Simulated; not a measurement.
# Si₃H₈O₂: one molecule under many settings

How do the results and run time of Si₃H₈O₂ respond when the settings are drawn wide?

Method: the settings change from run to run; program: unnamed code, Gaussian basis.

**1. The molecule**

The geometry comes from an earlier relaxation with PBE0-D4 in a triple-zeta def2 set; it is a stationary point, not always the lowest conformer.

SMILES `[SiH3]O[SiH2]O[SiH3]`, 13 atoms, charge 0, spin multiplicity 1.

Atoms are counted from 1 here; the program's logs count them from 0.

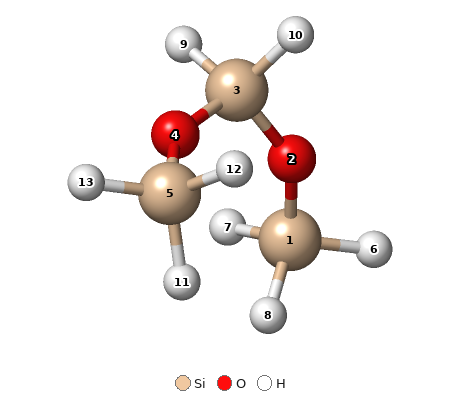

The structure; silicon light orange, oxygen red, hydrogen white; atoms are numbered from 1 in the order of the file.

**2. r2SCAN50/def2-mTZVPP**

Options: density fitting with def2-universal-jkfit, D3(BJ) dispersion.

Contents of in.yaml:

```yaml
crystal:
  periodic: [false, false, false]
  atoms:
    - {symbol: Si, position_ang: [-1.666608, 1.586943, 0.756842]}
    - {symbol: O, position_ang: [-0.292566, 0.792014, 1.157997]}
    - {symbol: Si, position_ang: [0.467304, -0.646378, 1.202285]}
    - {symbol: O, position_ang: [0.633286, -1.260950, -0.295358]}
    - {symbol: Si, position_ang: [1.269831, -1.039013, -1.787507]}
    - {symbol: H, position_ang: [-1.673212, 2.889511, 1.464784]}
    - {symbol: H, position_ang: [-2.856808, 0.792617, 1.159784]}
    - {symbol: H, position_ang: [-1.706876, 1.815900, -0.710110]}
    - {symbol: H, position_ang: [-0.335135, -1.613284, 1.985217]}
    - {symbol: H, position_ang: [1.801877, -0.417613, 1.800869]}
    - {symbol: H, position_ang: [0.436130, -0.077921, -2.553835]}
    - {symbol: H, position_ang: [2.654574, -0.508608, -1.682517]}
    - {symbol: H, position_ang: [1.288603, -2.347816, -2.483649]}
basis:
  gaussian: {orbitals: def2-mTZVPP, fitting: {mean_field: def2-universal-jkfit}}
hamiltonian: {xc: {name: r2SCAN50}, dispersion: d3bj}
output: {forces: true}
```

The run is started by

```
$ dft run in.yaml --threads 4 --pin off --events-out ev --progress --plain --max-ram 10444MiB
```

The log of the run, cut to the lines that bear on the results:

```text
Warning: the engine holds no damping parameters fitted to this dispersion correction and functional, so the run takes those fitted to r2scan50 beside the three-body term, which d3bj leaves out (hamiltonian.dispersion, under Limitations)
Functional definition: r2SCAN50
  name "r2SCAN50"
  cite "Bursch, Neugebauer, Ehlert & Grimme, J. Chem. Phys. 156, 134105 (2022) doi:10.1063/5.0086040"
  cite "Furness, Kaplan, Ning, Perdew & Sun, J. Phys. Chem. Lett. 11, 8208 (2020) doi:10.1021/acs.jpclett.0c02405"
  cite "Furness, Kaplan, Ning, Perdew & Sun, J. Phys. Chem. Lett. 11, 9248 (2020) doi:10.1021/acs.jpclett.0c03077"
  parent r2scan
[...]
682 factors; integrals over basis functions are off by at most 8.8e-1 eV
[...]
mean field -27857.96902512 eV, -1023.7614788636 hartree, gradient 5.8e-5 eV, S^2 0.000000; 0 other end points of the search recorded, 0 dependent functions left out
[...]
reference -27857.96903521 eV, -1023.7614792342 hartree; 33, 33 occupied and 136, 136 virtual orbitals, 682 factors
Total energy: -27858.08849884 eV, -1023.7658694418 hartree
Atom 0 at    -1.666608     1.586943     0.756842 Å, force     0.124031    -0.103058     0.028605 eV/Å
Atom 1 at    -0.292566     0.792014     1.157997 Å, force    -0.099276    -0.151432    -0.084606 eV/Å
Atom 2 at     0.467304    -0.646378     1.202285 Å, force    -0.072846     0.100259    -0.186498 eV/Å
Atom 3 at     0.633286    -1.260950    -0.295358 Å, force     0.075386     0.184553     0.024146 eV/Å
Atom 4 at     1.269831    -1.039013    -1.787507 Å, force    -0.052692     0.003169     0.155159 eV/Å
Atom 5 at    -1.673212     2.889511     1.464784 Å, force     0.000176    -0.217880    -0.118748 eV/Å
Atom 6 at    -2.856808     0.792617     1.159784 Å, force     0.204237     0.126062    -0.064370 eV/Å
Atom 7 at    -1.706876     1.815900    -0.710110 Å, force     0.011174    -0.039964     0.243736 eV/Å
Atom 8 at    -0.335135    -1.613284     1.985217 Å, force     0.139141     0.173404    -0.130179 eV/Å
Atom 9 at     1.801877    -0.417613     1.800869 Å, force    -0.230066    -0.047073    -0.105972 eV/Å
Atom 10 at     0.436130    -0.077921    -2.553835 Å, force     0.135654    -0.159687     0.131464 eV/Å
Atom 11 at     2.654574    -0.508608    -1.682517 Å, force    -0.232104    -0.087967    -0.008499 eV/Å
Atom 12 at     1.288603    -2.347816    -2.483649 Å, force    -0.002816     0.219614     0.115762 eV/Å
Dipole moment:    -0.020287     0.027599    -0.050450 e Å
```

It took 4.4 s on 4 threads of Arm Neoverse V1, shared host; peak memory 0.34 GiB.

Largest force 0.258 eV/Å, dipole 0.29 D.

**3. PBE-QIDH/def2-TZVP**

Set apart from the defaults: atoms shaken by 0.15 Å, high accuracy.

Contents of in.yaml:

```yaml
crystal:
  periodic: [false, false, false]
  atoms:
    - {symbol: Si, position_ang: [-1.484627, 1.628845, 0.672942]}
    - {symbol: O, position_ang: [-0.391666, 0.779105, 0.989635]}
    - {symbol: Si, position_ang: [0.483624, -0.452409, 1.265277]}
    - {symbol: O, position_ang: [0.807835, -1.148134, -0.096208]}
    - {symbol: Si, position_ang: [1.063127, -0.866982, -1.526627]}
    - {symbol: H, position_ang: [-1.851851, 3.023808, 1.681894]}
    - {symbol: H, position_ang: [-2.798835, 0.990531, 1.336968]}
    - {symbol: H, position_ang: [-1.607903, 1.839383, -0.584877]}
    - {symbol: H, position_ang: [-0.329412, -1.442386, 1.679924]}
    - {symbol: H, position_ang: [1.715346, -0.476081, 1.811886]}
    - {symbol: H, position_ang: [0.179466, 0.135806, -2.349397]}
    - {symbol: H, position_ang: [2.773783, -0.659961, -1.663095]}
    - {symbol: H, position_ang: [1.384395, -2.202714, -2.563910]}
basis:
  gaussian: {orbitals: def2-TZVP}
hamiltonian: {xc: {name: PBE-QIDH}}
accuracy: high
```

Launched as before.

The log of the run, cut to the lines that bear on the results:

```text
Functional definition: PBE-QIDH
  name "PBE-QIDH"
  cite "Brémond, Sancho-García, Pérez-Jiménez & Adamo, J. Chem. Phys. 141, 031101 (2014) doi:10.1063/1.4890314"
  cite "Perdew, Burke & Ernzerhof, Phys. Rev. Lett. 77, 3865 (1996) doi:10.1103/PhysRevLett.77.3865"
[...]
4162 factors; integrals over basis functions are off by at most 2.6e-8 eV
[...]
mean field -27828.63788396 eV, -1022.6835793074 hartree, gradient 2.1e-8 eV, S^2 0.000000; 0 other end points of the search recorded, 0 dependent functions left out
17 core orbitals not correlated: weight in the atoms' cores, before any rotation towards them, 1.000 or more for the frozen orbitals, at most 0.000 for the correlated occupied ones
reference -27828.63788555 eV, -1022.6835793655 hartree; 16, 16 occupied and 188, 188 virtual orbitals, 4162 factors
second order -24.61403229 eV of doubles, -0.00000000 eV of singles
Total energy: -27836.84256297 eV, -1022.9850956997 hartree
```

Run time: 24 s. Hardware: 4 threads of Arm Neoverse V1, shared host; peak memory 1.5 GiB.

**4. B97M-V/6-31G***

Set apart from the defaults: atoms shaken by 0.03 Å, density fitting with cc-pVTZ-jkfit, a point charge of -1.00 e beside it.

Contents of in.yaml:

```yaml
crystal:
  periodic: [false, false, false]
  atoms:
    - {symbol: Si, position_ang: [-1.663593, 1.585013, 0.822750]}
    - {symbol: O, position_ang: [-0.287371, 0.771158, 1.195576]}
    - {symbol: Si, position_ang: [0.421979, -0.656963, 1.234433]}
    - {symbol: O, position_ang: [0.646433, -1.223823, -0.320591]}
    - {symbol: Si, position_ang: [1.273335, -1.081806, -1.795758]}
    - {symbol: H, position_ang: [-1.682122, 2.892310, 1.481327]}
    - {symbol: H, position_ang: [-2.865138, 0.779704, 1.111687]}
    - {symbol: H, position_ang: [-1.716120, 1.800429, -0.728298]}
    - {symbol: H, position_ang: [-0.339198, -1.660893, 1.991596]}
    - {symbol: H, position_ang: [1.790429, -0.425792, 1.786647]}
    - {symbol: H, position_ang: [0.440042, -0.068057, -2.504466]}
    - {symbol: H, position_ang: [2.622362, -0.515520, -1.699351]}
    - {symbol: H, position_ang: [1.267479, -2.330303, -2.541758]}
basis:
  gaussian: {orbitals: "6-31G*", fitting: {mean_field: cc-pVTZ-jkfit}, point_charges: [{charge: -1.00, position_ang: [5.177, 0.929, 0.486]}]}
hamiltonian: {xc: {name: B97M-V}}
output: {forces: true}
```

Launched as before.

The log of the run, cut to the lines that bear on the results:

```text
Functional definition: B97M-V
  name "B97M-V"
  cite "Mardirossian & Head-Gordon, J. Chem. Phys. 142, 074111 (2015) doi:10.1063/1.4907719"
  cite "Becke, J. Chem. Phys. 107, 8554 (1997) doi:10.1063/1.475007"
  cite "Vydrov & Van Voorhis, J. Chem. Phys. 133, 244103 (2010) doi:10.1063/1.3521275"
  # Of w^i u^j: cxij and so on, Table III.
[...]
  gx(w, u) = cx00 + cx01*u + cx02*u^2 + (cx10 + cx11*u)*w
  gss(w, u) = css00 + css02*u^2 + css10*w + (css32*w^3 + css42*w^4)*u^2
  gos(w, u) = cos00 + cos01*u + cos03*u^3 + cos10*w + cos32*w^3*u^2
[...]
      + integral(e_c_pw_mod_opposite_spin*gos(b97_w_opposite, b97_u_opposite)) + vv10(b, c)
761 factors; integrals over basis functions are off by at most 1.2e-1 eV
[...]
mean field -27852.21255141 eV, -1023.5499323565 hartree, gradient 2.1e-5 eV, S^2 0.000000; 0 other end points of the search recorded, 0 dependent functions left out
[...]
Atom 3 at     0.646433    -1.223823    -0.320591 Å, force    -1.128243    -0.433272     1.974520 eV/Å
Atom 4 at     1.273335    -1.081806    -1.795758 Å, force     0.469292     1.468443    -0.170620 eV/Å
Atom 5 at    -1.682122     2.892310     1.481327 Å, force    -0.069726     0.257215     0.286648 eV/Å
Atom 6 at    -2.865138     0.779704     1.111687 Å, force    -0.288112    -0.087056     0.327580 eV/Å
Atom 7 at    -1.716120     1.800429    -0.728298 Å, force     0.013771    -0.002979     1.081049 eV/Å
Atom 8 at    -0.339198    -1.660893     1.991596 Å, force    -0.384532    -0.161178     0.087285 eV/Å
Atom 9 at     1.790429    -0.425792     1.786647 Å, force    -0.412080    -0.164008     0.153722 eV/Å
Atom 10 at     0.440042    -0.068057    -2.504466 Å, force    -0.134434    -0.110788    -0.340015 eV/Å
Atom 11 at     2.622362    -0.515520    -1.699351 Å, force     0.352622    -0.095206    -0.161402 eV/Å
Atom 12 at     1.267479    -2.330303    -2.541758 Å, force    -0.118848    -0.669685    -0.254856 eV/Å
Dipole moment:     0.191506     0.067790     0.173307 e Å
```

It took 7 s on 4 threads of Arm Neoverse V1, shared host.

Largest force 3.100 eV/Å, dipole 1.28 D.

**5. wB97X-V/def2-SVPD**

This run has density fitting with def2-universal-jkfit, finite nuclei, high accuracy, the search for lower states set to off.

Contents of in.yaml:

```yaml
crystal:
  periodic: [false, false, false]
  atoms:
    - {symbol: Si, position_ang: [-1.666608, 1.586943, 0.756842]}
    - {symbol: O, position_ang: [-0.292566, 0.792014, 1.157997]}
    - {symbol: Si, position_ang: [0.467304, -0.646378, 1.202285]}
    - {symbol: O, position_ang: [0.633286, -1.260950, -0.295358]}
    - {symbol: Si, position_ang: [1.269831, -1.039013, -1.787507]}
    - {symbol: H, position_ang: [-1.673212, 2.889511, 1.464784]}
    - {symbol: H, position_ang: [-2.856808, 0.792617, 1.159784]}
    - {symbol: H, position_ang: [-1.706876, 1.815900, -0.710110]}
    - {symbol: H, position_ang: [-0.335135, -1.613284, 1.985217]}
    - {symbol: H, position_ang: [1.801877, -0.417613, 1.800869]}
    - {symbol: H, position_ang: [0.436130, -0.077921, -2.553835]}
    - {symbol: H, position_ang: [2.654574, -0.508608, -1.682517]}
    - {symbol: H, position_ang: [1.288603, -2.347816, -2.483649]}
basis:
  gaussian: {orbitals: def2-SVPD, fitting: {mean_field: def2-universal-jkfit}, nuclear_model: gaussian}
hamiltonian: {xc: {name: wB97X-V}}
accuracy: high
scf: {lower_state_search: off}
output: {forces: true}
```

The command is unchanged.

The log of the run, cut to the lines that bear on the results:

```text
Functional definition: wB97X-V
  name "wB97X-V"
  cite "Mardirossian & Head-Gordon, Phys. Chem. Chem. Phys. 16, 9904 (2014) doi:10.1039/C3CP54374A"
  cite "Becke, J. Chem. Phys. 107, 8554 (1997) doi:10.1063/1.475007"
  cite "Vydrov & Van Voorhis, J. Chem. Phys. 133, 244103 (2010) doi:10.1063/1.3521275"
[...]
      + integral(e_c_pw_opposite_spin*poly(b97_u_opposite, cos0, cos1)) + vv10(b, c)
[...]
682 factors; integrals over basis functions are off by at most 3.5e-1 eV
682 factors; integrals over basis functions are off by at most 8.1e-6 eV
[...]
mean field -27845.93029046 eV, -1023.3190635250 hartree, gradient 3.4e-8 eV, S^2 0.000000; 0 other end points of the search recorded, 0 dependent functions left out
[...]
reference -27845.93029016 eV, -1023.3190635138 hartree; 33, 33 occupied and 149, 149 virtual orbitals, 682 factors
Total energy: -27845.93029016 eV, -1023.3190635138 hartree
[...]
Atom 5 at    -1.673212     2.889511     1.464784 Å, force    -0.006172     0.094606     0.046508 eV/Å
Atom 6 at    -2.856808     0.792617     1.159784 Å, force    -0.079138    -0.069796     0.031648 eV/Å
Atom 7 at    -1.706876     1.815900    -0.710110 Å, force     0.002900     0.012434    -0.112511 eV/Å
Atom 8 at    -0.335135    -1.613284     1.985217 Å, force    -0.068065    -0.070484     0.067047 eV/Å
Atom 9 at     1.801877    -0.417613     1.800869 Å, force     0.110267     0.012262     0.042291 eV/Å
Atom 10 at     0.436130    -0.077921    -2.553835 Å, force    -0.067044     0.075236    -0.051431 eV/Å
Atom 11 at     2.654574    -0.508608    -1.682517 Å, force     0.099544     0.042338     0.021548 eV/Å
Atom 12 at     1.288603    -2.347816    -2.483649 Å, force     0.003002    -0.089560    -0.055569 eV/Å
Dipole moment:    -0.017551     0.023861    -0.043500 e Å
Checks for a lower state left out: stability, starts, cluster_reference, orbital_swaps, neighbouring_geometries, increment
```

It took 25 s on 4 threads of Arm Neoverse V1, shared host; peak memory 0.54 GiB.

Largest force 1.121 eV/Å, dipole 0.25 D.

(Continued in part 2 of 2.)
